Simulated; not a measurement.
# Relaxation around H on the N site in GaN

H on the N site in GaN, a crystal with space group P6₃mc: charge state +1, in a supercell of 72 atoms whose total spin moment was set to 1 μB. The atoms were relaxed with PBE.

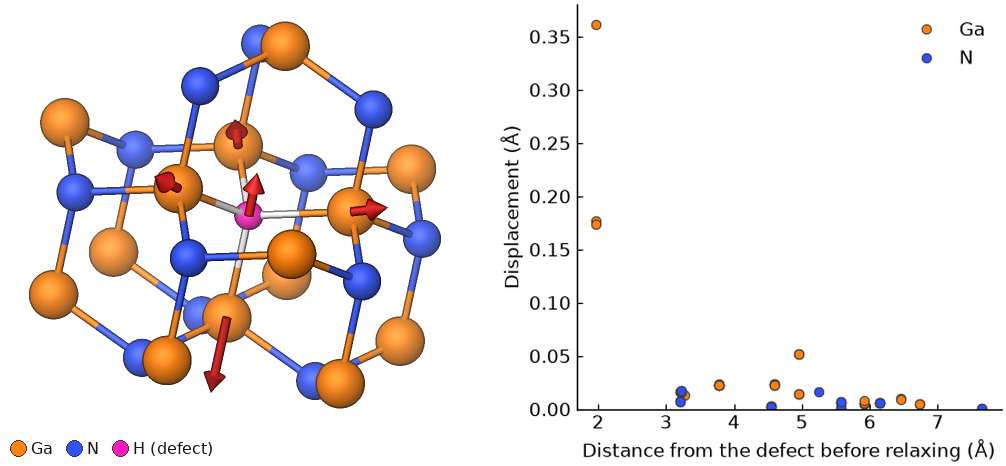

Left: the surroundings of the defect before relaxing, with arrows 4 times as long as the displacements. Right: how far each other atom moves.

The nearest neighbours of the H atom are four Ga. Their distance from it grows from 1.97 to 2.20 Å on average. They don't all do so alike: afterwards they lie between 2.08 and 2.54 Å away. H itself leaves the site's centre by 0.21 Å. The largest displacement of another atom is 0.36 Å; beyond 4.8 Å, half the shortest distance between a defect and its periodic image, no atom moves by more than 0.06 Å.

The run (relaxation of atoms, PBE, spin-polarised, Ga36HN35, 72 atoms, charge +1, k-mesh 1×1×1, cutoff 420 eV) took 2.6 min on 4 threads of Arm Neoverse V1, shared host.
